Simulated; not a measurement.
# AlGeH (triplet): PBE, r2SCAN, PBE0, B3LYP over vertical spin and charge gaps and displaced geometries, cc-pVDZ

How well do these functionals follow the top wave-function level for AlGeH (triplet) over vertical spin and charge gaps and displaced geometries?

Program: an electronic-structure code, Gaussian basis. Level of theory: cc-pVDZ, all electrons in the functionals. These are calculated values, not measurements.

To be run: PBE, r2SCAN, PBE0, B3LYP, at charge 0, triplet; charge 0, singlet; charge 0, quintet; charge 1, doublet; charge 1, quartet; displaced geometry v1; displaced geometry v2.

24 further runs of the same task are left out: 2 for a known fault of the program, 8 that didn't finish, 14 set aside as unsound or not needed.

### Step 1. What is computed

The geometry is a PBE0/def2-TZVP stationary point (not a proven minimum). No spin-orbit coupling is included. The filled d shell of Ge may be among the frozen orbitals whatever the setting's name suggests; the logs give the count.

3 atoms, charge 0, spin multiplicity 3.

Atoms are counted from 1 here; the program's logs count them from 0.

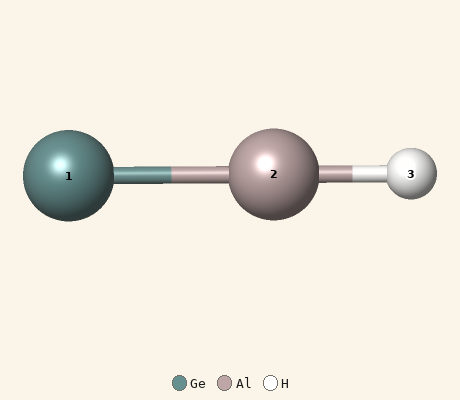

The geometry (germanium teal, aluminium light grey, hydrogen white); atoms are numbered from 1 in the order of the file.

No dispersion term is added. B3LYP takes the VWN-RPA correlation.

The geometry shown and the zero of energy belong to the point charge 0, triplet. The yardstick, UCCSDT(Q), and other wave-function levels (R restricted, U unrestricted, valence and pair active spaces) come from earlier runs.

### Step 2. PBE, charge 0, triplet

File in.yaml:

```yaml
crystal:
  periodic: [false, false, false]
  atoms:
    - {symbol: Ge, position_ang: [0.000000, 0.000000, 2.125993]}
    - {symbol: Al, position_ang: [0.000000, 0.000000, -0.262451]}
    - {symbol: H, position_ang: [0.000000, 0.000000, -1.863543]}
basis:
  gaussian: {orbitals: cc-pVDZ}
magnetization: {spin_polarized: true, initial_magnetization: 2}
hamiltonian: {xc: {name: PBE}}
output: {orbitals: {seedname: orbitals}}
```

Started as:

```
> dft run in.yaml --threads 1 --pin off --events-out ev --progress --plain --max-ram 2393MiB
```

Log (excerpt; [...] marks lines left out):

```text
Functional definition: PBE
  name "PBE"
  cite "Perdew, Burke & Ernzerhof, Phys. Rev. Lett. 77, 3865 (1996) doi:10.1103/PhysRevLett.77.3865"
  parent pbe
[...]
553 factors; integrals over basis functions are off by at most 1.0e-3 eV
[...]
mean field -63116.44291793 eV, -2319.4864953722 hartree, gradient 1.5e-5 eV, S^2 2.003786; 0 other end points of the search recorded, 0 dependent functions left out
reference -63116.44295261 eV, -2319.4864966468 hartree; 24, 22 occupied and 26, 28 virtual orbitals, 553 factors
Total energy: -63116.44295261 eV, -2319.4864966468 hartree
```

Wall time 1.7 s (1 thread of Arm Neoverse V1, shared host).

From the report: ⟨S²⟩ of the determinant 2.004 (pure triplet: 2.00).

### Step 3. PBE, charge 0, singlet

in.yaml: that of step 2 with these lines changed.

```diff
@@ -8,3 +8,3 @@
   gaussian: {orbitals: cc-pVDZ}
-magnetization: {spin_polarized: true, initial_magnetization: 2}
+magnetization: {spin_polarized: true, initial_magnetization: 0}
 hamiltonian: {xc: {name: PBE}}
```

Launched as before.

Log (excerpt; [...] marks lines left out):

```text
Functional definition: PBE
  name "PBE"
  cite "Perdew, Burke & Ernzerhof, Phys. Rev. Lett. 77, 3865 (1996) doi:10.1103/PhysRevLett.77.3865"
  parent pbe
[...]
553 factors; integrals over basis functions are off by at most 1.0e-3 eV
[...]
mean field -63116.23110425 eV, -2319.4787113631 hartree, gradient 2.3e-5 eV, S^2 1.005116; 11 other end points of the search recorded, 0 dependent functions left out
reference -63116.23113695 eV, -2319.4787125647 hartree; 23, 23 occupied and 27, 27 virtual orbitals, 553 factors
Total energy: -63116.23113695 eV, -2319.4787125647 hartree
```

It took 11 s on 1 thread of Arm Neoverse V1, shared host.

From the report: ⟨S²⟩ of the determinant 1.005 (pure singlet: 0.00). The determinant is far from a pure spin state, so its energy mixes those of several spin states (harmless only where they are near-degenerate, as at dissociation).

From charge 0, triplet: +0.212 eV.

### Step 4. PBE, charge 0, quintet

in.yaml: that of step 3 with these lines changed.

```diff
@@ -8,3 +8,3 @@
   gaussian: {orbitals: cc-pVDZ}
-magnetization: {spin_polarized: true, initial_magnetization: 0}
+magnetization: {spin_polarized: true, initial_magnetization: 4}
 hamiltonian: {xc: {name: PBE}}
```

Launched as before.

Log (excerpt; [...] marks lines left out):

```text
Functional definition: PBE
  name "PBE"
  cite "Perdew, Burke & Ernzerhof, Phys. Rev. Lett. 77, 3865 (1996) doi:10.1103/PhysRevLett.77.3865"
  parent pbe
[...]
553 factors; integrals over basis functions are off by at most 1.0e-3 eV
[...]
mean field -63113.38184821 eV, -2319.3740031351 hartree, gradient 1.0e-5 eV, S^2 6.002633; 6 other end points of the search recorded, 0 dependent functions left out
reference -63113.38188385 eV, -2319.3740044447 hartree; 25, 21 occupied and 25, 29 virtual orbitals, 553 factors
Total energy: -63113.38188385 eV, -2319.3740044447 hartree
```

Wall time 5.5 s (1 thread of Arm Neoverse V1, shared host).

From the report: ⟨S²⟩ of the determinant 6.003 (pure quintet: 6.00).

From charge 0, triplet: +3.061 eV.

### Step 5. PBE, charge 1, doublet

in.yaml: that of step 4 with these lines changed.

```diff
@@ -8,3 +8,4 @@
   gaussian: {orbitals: cc-pVDZ}
-magnetization: {spin_polarized: true, initial_magnetization: 4}
+total_charge: 1
+magnetization: {spin_polarized: true, initial_magnetization: 1}
 hamiltonian: {xc: {name: PBE}}
```

The command is unchanged.

Log (excerpt; [...] marks lines left out):

```text
Functional definition: PBE
  name "PBE"
  cite "Perdew, Burke & Ernzerhof, Phys. Rev. Lett. 77, 3865 (1996) doi:10.1103/PhysRevLett.77.3865"
  parent pbe
[...]
553 factors; integrals over basis functions are off by at most 1.0e-3 eV
[...]
mean field -63108.79017081 eV, -2319.2052621028 hartree, gradient 6.4e-6 eV, S^2 0.752092; 10 other end points of the search recorded, 0 dependent functions left out
reference -63108.79020608 eV, -2319.2052633990 hartree; 23, 22 occupied and 27, 28 virtual orbitals, 553 factors
Total energy: -63108.79020608 eV, -2319.2052633990 hartree
```

Wall time 8 s (1 thread of Arm Neoverse V1, shared host).

From the report: ⟨S²⟩ of the determinant 0.752 (pure doublet: 0.75).

From charge 0, triplet: +7.653 eV.

### Step 6. PBE, charge 1, quartet

in.yaml: that of step 5 with these lines changed.

```diff
@@ -9,3 +9,3 @@
 total_charge: 1
-magnetization: {spin_polarized: true, initial_magnetization: 1}
+magnetization: {spin_polarized: true, initial_magnetization: 3}
 hamiltonian: {xc: {name: PBE}}
```

Launched as before.

Log (excerpt; [...] marks lines left out):

```text
Functional definition: PBE
  name "PBE"
  cite "Perdew, Burke & Ernzerhof, Phys. Rev. Lett. 77, 3865 (1996) doi:10.1103/PhysRevLett.77.3865"
  parent pbe
[...]
553 factors; integrals over basis functions are off by at most 1.0e-3 eV
[...]
mean field -63108.04082680 eV, -2319.1777242185 hartree, gradient 7.5e-5 eV, S^2 3.751450; 0 other end points of the search recorded, 0 dependent functions left out
reference -63108.04086452 eV, -2319.1777256048 hartree; 24, 21 occupied and 26, 29 virtual orbitals, 553 factors
Total energy: -63108.04086452 eV, -2319.1777256048 hartree
```

Wall time 1.6 s (1 thread of Arm Neoverse V1, shared host).

From the report: ⟨S²⟩ of the determinant 3.751 (pure quartet: 3.75).

From charge 0, triplet: +8.402 eV.

### Step 7. PBE, displaced geometry v1

File in.yaml:

```yaml
crystal:
  periodic: [false, false, false]
  atoms:
    - {symbol: Ge, position_ang: [-0.015433, -0.009008, 2.147633]}
    - {symbol: Al, position_ang: [-0.016266, -0.025151, -0.251964]}
    - {symbol: H, position_ang: [0.031698, 0.034159, -1.895669]}
basis:
  gaussian: {orbitals: cc-pVDZ}
magnetization: {spin_polarized: true, initial_magnetization: 2}
hamiltonian: {xc: {name: PBE}}
output: {orbitals: {seedname: orbitals}}
```

Launched as before.

Log (excerpt; [...] marks lines left out):

```text
Functional definition: PBE
  name "PBE"
  cite "Perdew, Burke & Ernzerhof, Phys. Rev. Lett. 77, 3865 (1996) doi:10.1103/PhysRevLett.77.3865"
  parent pbe
[...]
553 factors; integrals over basis functions are off by at most 9.4e-4 eV
[...]
mean field -63116.44720686 eV, -2319.4866529877 hartree, gradient 6.6e-5 eV, S^2 2.003740; 0 other end points of the search recorded, 0 dependent functions left out
reference -63116.44724135 eV, -2319.4866542550 hartree; 24, 22 occupied and 26, 28 virtual orbitals, 553 factors
Total energy: -63116.44724135 eV, -2319.4866542550 hartree
```

Wall time 1.6 s (1 thread of Arm Neoverse V1, shared host).

From the report: ⟨S²⟩ of the determinant 2.004 (pure triplet: 2.00).

From charge 0, triplet: -0.004 eV.

### Step 8. PBE, displaced geometry v2

File in.yaml:

```yaml
crystal:
  periodic: [false, false, false]
  atoms:
    - {symbol: Ge, position_ang: [0.084376, 0.005225, 2.120991]}
    - {symbol: Al, position_ang: [-0.080498, 0.013599, -0.255859]}
    - {symbol: H, position_ang: [-0.003878, -0.018825, -1.865132]}
basis:
  gaussian: {orbitals: cc-pVDZ}
magnetization: {spin_polarized: true, initial_magnetization: 2}
hamiltonian: {xc: {name: PBE}}
output: {orbitals: {seedname: orbitals}}
```

The command is unchanged.

Log (excerpt; [...] marks lines left out):

```text
Functional definition: PBE
  name "PBE"
  cite "Perdew, Burke & Ernzerhof, Phys. Rev. Lett. 77, 3865 (1996) doi:10.1103/PhysRevLett.77.3865"
  parent pbe
[...]
553 factors; integrals over basis functions are off by at most 9.8e-4 eV
[...]
mean field -63116.43897906 eV, -2319.4863506217 hartree, gradient 8.1e-5 eV, S^2 2.003790; 0 other end points of the search recorded, 0 dependent functions left out
reference -63116.43901372 eV, -2319.4863518951 hartree; 24, 22 occupied and 26, 28 virtual orbitals, 553 factors
Total energy: -63116.43901372 eV, -2319.4863518951 hartree
```

It took 1.7 s on 1 thread of Arm Neoverse V1, shared host.

From the report: ⟨S²⟩ of the determinant 2.004 (pure triplet: 2.00).

From charge 0, triplet: +0.004 eV.

### Step 9. r2SCAN, charge 0, triplet

File in.yaml:

```yaml
crystal:
  periodic: [false, false, false]
  atoms:
    - {symbol: Ge, position_ang: [0.000000, 0.000000, 2.125993]}
    - {symbol: Al, position_ang: [0.000000, 0.000000, -0.262451]}
    - {symbol: H, position_ang: [0.000000, 0.000000, -1.863543]}
basis:
  gaussian: {orbitals: cc-pVDZ}
magnetization: {spin_polarized: true, initial_magnetization: 2}
hamiltonian: {xc: {name: r2SCAN}}
```

Launched as before.

Log (excerpt; [...] marks lines left out):

```text
Functional definition: r2SCAN
  name "r2SCAN"
  cite "Furness, Kaplan, Ning, Perdew & Sun, J. Phys. Chem. Lett. 11, 8208 (2020) doi:10.1021/acs.jpclett.0c02405"
  cite "Furness, Kaplan, Ning, Perdew & Sun, J. Phys. Chem. Lett. 11, 9248 (2020) doi:10.1021/acs.jpclett.0c03077"
  parent r2scan
[...]
553 factors; integrals over basis functions are off by at most 1.0e-3 eV
[...]
mean field -63127.59582541 eV, -2319.8963571626 hartree, gradient 1.4e-5 eV, S^2 2.011520; 0 other end points of the search recorded, 0 dependent functions left out
reference -63127.59583858 eV, -2319.8963576464 hartree; 24, 22 occupied and 26, 28 virtual orbitals, 553 factors
Total energy: -63127.59583858 eV, -2319.8963576464 hartree
```

It took 4.1 s on 1 thread of Arm Neoverse V1, shared host.

From the report: ⟨S²⟩ of the determinant 2.012 (pure triplet: 2.00).

### Step 10. r2SCAN, charge 0, singlet

in.yaml: that of step 9 with these lines changed.

```diff
@@ -8,3 +8,4 @@
   gaussian: {orbitals: cc-pVDZ}
-magnetization: {spin_polarized: true, initial_magnetization: 2}
+magnetization: {spin_polarized: true, initial_magnetization: 0}
 hamiltonian: {xc: {name: r2SCAN}}
+output: {forces: true}
```

Same command.

Log:

```text
Functional definition: r2SCAN
  name "r2SCAN"
  cite "Furness, Kaplan, Ning, Perdew & Sun, J. Phys. Chem. Lett. 11, 8208 (2020) doi:10.1021/acs.jpclett.0c02405"
  cite "Furness, Kaplan, Ning, Perdew & Sun, J. Phys. Chem. Lett. 11, 9248 (2020) doi:10.1021/acs.jpclett.0c03077"
  parent r2scan
  parameter k0 = 0.174
  parameter k1 = 0.065
  parameter a1 = 4.9479
  exchange = r2scan_x(k0 = k0, k1 = k1, a1 = a1)
  correlation = r2scan_c
553 factors; integrals over basis functions are off by at most 1.0e-3 eV
mean field evaluation 1: about -63126.0541 eV, gradient 6.9e0 eV
mean field evaluation 2: about -63125.5983 eV, gradient 9.4e0 eV
mean field evaluation 4: about -63126.5593 eV, gradient 1.6e0 eV
mean field evaluation 8: about -63126.5678 eV, gradient 1.3e0 eV
mean field evaluation 16: about -63127.4262 eV, gradient 2.1e-4 eV
mean field evaluation 32: about -63126.5889 eV, gradient 2.2e-2 eV
mean field evaluation 64: about -63125.5318 eV, gradient 2.3e-4 eV
mean field evaluation 96: about -63126.7268 eV, gradient 8.8e-1 eV
mean field -63127.42624109 eV, -2319.8901250537 hartree, gradient 9.1e-6 eV, S^2 1.011126; 10 other end points of the search recorded, 0 dependent functions left out
the calculation of the forces begins
reference -63127.42625381 eV, -2319.8901255211 hartree; 23, 23 occupied and 27, 27 virtual orbitals, 553 factors
Total energy: -63127.42625381 eV, -2319.8901255211 hartree
Atom 0 at     0.000000     0.000000     2.125993 Å, force    -0.000000     0.000000     0.135553 eV/Å
Atom 1 at     0.000000     0.000000    -0.262451 Å, force     0.000000    -0.000000    -0.020460 eV/Å
Atom 2 at     0.000000     0.000000    -1.863543 Å, force    -0.000000     0.000000    -0.115092 eV/Å
Dipole moment:    -0.000000     0.000000    -0.288913 e Å
```

Run time: 28 s. Hardware: 1 thread of Arm Neoverse V1, shared host.

From the report: ⟨S²⟩ of the determinant 1.011 (pure singlet: 0.00). The determinant is far from a pure spin state, so its energy mixes those of several spin states (harmless only where they are near-degenerate, as at dissociation).

From charge 0, triplet: +0.170 eV.

### Step 11. r2SCAN, charge 0, quintet

in.yaml: that of step 10 with these lines changed.

```diff
@@ -8,3 +8,3 @@
   gaussian: {orbitals: cc-pVDZ}
-magnetization: {spin_polarized: true, initial_magnetization: 0}
+magnetization: {spin_polarized: true, initial_magnetization: 4}
 hamiltonian: {xc: {name: r2SCAN}}
```

Same command.

Log:

```text
Functional definition: r2SCAN
  name "r2SCAN"
  cite "Furness, Kaplan, Ning, Perdew & Sun, J. Phys. Chem. Lett. 11, 8208 (2020) doi:10.1021/acs.jpclett.0c02405"
  cite "Furness, Kaplan, Ning, Perdew & Sun, J. Phys. Chem. Lett. 11, 9248 (2020) doi:10.1021/acs.jpclett.0c03077"
  parent r2scan
  parameter k0 = 0.174
  parameter k1 = 0.065
  parameter a1 = 4.9479
  exchange = r2scan_x(k0 = k0, k1 = k1, a1 = a1)
  correlation = r2scan_c
553 factors; integrals over basis functions are off by at most 1.0e-3 eV
mean field evaluation 1: about -63123.7253 eV, gradient 7.0e0 eV
mean field evaluation 2: about -63123.9651 eV, gradient 7.1e0 eV
mean field evaluation 4: about -63124.6585 eV, gradient 1.5e0 eV
mean field evaluation 8: about -63124.6887 eV, gradient 9.9e-2 eV
mean field evaluation 16: about -63124.6889 eV, gradient 3.7e-5 eV
mean field evaluation 32: about -63124.6889 eV, gradient 1.3e-5 eV
mean field -63124.68885947 eV, -2319.7895281347 hartree, gradient 1.4e-5 eV, S^2 6.008057; 7 other end points of the search recorded, 0 dependent functions left out
the calculation of the forces begins
reference -63124.68887262 eV, -2319.7895286179 hartree; 25, 21 occupied and 25, 29 virtual orbitals, 553 factors
Total energy: -63124.68887262 eV, -2319.7895286179 hartree
Atom 0 at     0.000000     0.000000     2.125993 Å, force    -0.000000    -0.000000     0.936701 eV/Å
Atom 1 at     0.000000     0.000000    -0.262451 Å, force     0.000000     0.000000    -1.317409 eV/Å
Atom 2 at     0.000000     0.000000    -1.863543 Å, force    -0.000000     0.000000     0.380708 eV/Å
Dipole moment:    -0.000000     0.000000     0.188658 e Å
```

It took 15 s on 1 thread of Arm Neoverse V1, shared host.

From the report: ⟨S²⟩ of the determinant 6.008 (pure quintet: 6.00).

From charge 0, triplet: +2.907 eV.

### Step 12. r2SCAN, charge 1, doublet

in.yaml: that of step 11 with these lines changed.

```diff
@@ -8,4 +8,4 @@
   gaussian: {orbitals: cc-pVDZ}
-magnetization: {spin_polarized: true, initial_magnetization: 4}
+total_charge: 1
+magnetization: {spin_polarized: true, initial_magnetization: 1}
 hamiltonian: {xc: {name: r2SCAN}}
-output: {forces: true}
```

Launched as before.

Log (excerpt; [...] marks lines left out):

```text
Functional definition: r2SCAN
  name "r2SCAN"
  cite "Furness, Kaplan, Ning, Perdew & Sun, J. Phys. Chem. Lett. 11, 8208 (2020) doi:10.1021/acs.jpclett.0c02405"
  cite "Furness, Kaplan, Ning, Perdew & Sun, J. Phys. Chem. Lett. 11, 9248 (2020) doi:10.1021/acs.jpclett.0c03077"
  parent r2scan
[...]
553 factors; integrals over basis functions are off by at most 1.0e-3 eV
[...]
mean field -63119.79545211 eV, -2319.6096987309 hartree, gradient 1.3e-5 eV, S^2 0.869318; 11 other end points of the search recorded, 0 dependent functions left out
reference -63119.79546552 eV, -2319.6096992238 hartree; 23, 22 occupied and 27, 28 virtual orbitals, 553 factors
Total energy: -63119.79546552 eV, -2319.6096992238 hartree
```

Wall time 25 s (1 thread of Arm Neoverse V1, shared host).

From the report: ⟨S²⟩ of the determinant 0.869 (pure doublet: 0.75).

From charge 0, triplet: +7.800 eV.

### Step 13. r2SCAN, charge 1, quartet

in.yaml: that of step 12 with these lines changed.

```diff
@@ -9,3 +9,3 @@
 total_charge: 1
-magnetization: {spin_polarized: true, initial_magnetization: 1}
+magnetization: {spin_polarized: true, initial_magnetization: 3}
 hamiltonian: {xc: {name: r2SCAN}}
```

Same command.

Log (excerpt; [...] marks lines left out):

```text
Functional definition: r2SCAN
  name "r2SCAN"
  cite "Furness, Kaplan, Ning, Perdew & Sun, J. Phys. Chem. Lett. 11, 8208 (2020) doi:10.1021/acs.jpclett.0c02405"
  cite "Furness, Kaplan, Ning, Perdew & Sun, J. Phys. Chem. Lett. 11, 9248 (2020) doi:10.1021/acs.jpclett.0c03077"
  parent r2scan
[...]
553 factors; integrals over basis functions are off by at most 1.0e-3 eV
[...]
mean field -63119.23552902 eV, -2319.5891219371 hartree, gradient 7.0e-5 eV, S^2 3.755419; 0 other end points of the search recorded, 0 dependent functions left out
reference -63119.23554271 eV, -2319.5891224400 hartree; 24, 21 occupied and 26, 29 virtual orbitals, 553 factors
Total energy: -63119.23554271 eV, -2319.5891224400 hartree
```

Wall time 3.8 s (1 thread of Arm Neoverse V1, shared host).

From the report: ⟨S²⟩ of the determinant 3.755 (pure quartet: 3.75).

From charge 0, triplet: +8.360 eV.

### Step 14. r2SCAN, displaced geometry v1

File in.yaml:

```yaml
crystal:
  periodic: [false, false, false]
  atoms:
    - {symbol: Ge, position_ang: [-0.015433, -0.009008, 2.147633]}
    - {symbol: Al, position_ang: [-0.016266, -0.025151, -0.251964]}
    - {symbol: H, position_ang: [0.031698, 0.034159, -1.895669]}
basis:
  gaussian: {orbitals: cc-pVDZ}
magnetization: {spin_polarized: true, initial_magnetization: 2}
hamiltonian: {xc: {name: r2SCAN}}
output: {forces: true}
```

Launched as before.

Log:

```text
Functional definition: r2SCAN
  name "r2SCAN"
  cite "Furness, Kaplan, Ning, Perdew & Sun, J. Phys. Chem. Lett. 11, 8208 (2020) doi:10.1021/acs.jpclett.0c02405"
  cite "Furness, Kaplan, Ning, Perdew & Sun, J. Phys. Chem. Lett. 11, 9248 (2020) doi:10.1021/acs.jpclett.0c03077"
  parent r2scan
  parameter k0 = 0.174
  parameter k1 = 0.065
  parameter a1 = 4.9479
  exchange = r2scan_x(k0 = k0, k1 = k1, a1 = a1)
  correlation = r2scan_c
553 factors; integrals over basis functions are off by at most 9.4e-4 eV
mean field evaluation 1: about -63127.0385 eV, gradient 6.9e0 eV
mean field evaluation 2: about -63126.6439 eV, gradient 9.1e0 eV
mean field evaluation 4: about -63127.5845 eV, gradient 5.6e-1 eV
mean field evaluation 8: about -63127.5892 eV, gradient 2.4e-2 eV
mean field evaluation 16: about -63127.5892 eV, gradient 1.3e-5 eV
mean field -63127.58918805 eV, -2319.8961132440 hartree, gradient 1.3e-5 eV, S^2 2.011321; 0 other end points of the search recorded, 0 dependent functions left out
the calculation of the forces begins
reference -63127.58920118 eV, -2319.8961137265 hartree; 24, 22 occupied and 26, 28 virtual orbitals, 553 factors
Total energy: -63127.58920118 eV, -2319.8961137265 hartree
Atom 0 at    -0.015433    -0.009008     2.147633 Å, force    -0.007645    -0.011180    -0.015356 eV/Å
Atom 1 at    -0.016266    -0.025151    -0.251964 Å, force     0.029867     0.041038    -0.363981 eV/Å
Atom 2 at     0.031698     0.034159    -1.895669 Å, force    -0.022222    -0.029858     0.379336 eV/Å
Dipole moment:    -0.004833    -0.008831    -0.293074 e Å
```

It took 4.7 s on 1 thread of Arm Neoverse V1, shared host.

From the report: ⟨S²⟩ of the determinant 2.011 (pure triplet: 2.00).

From charge 0, triplet: +0.007 eV.

[end of part 1 of 3]
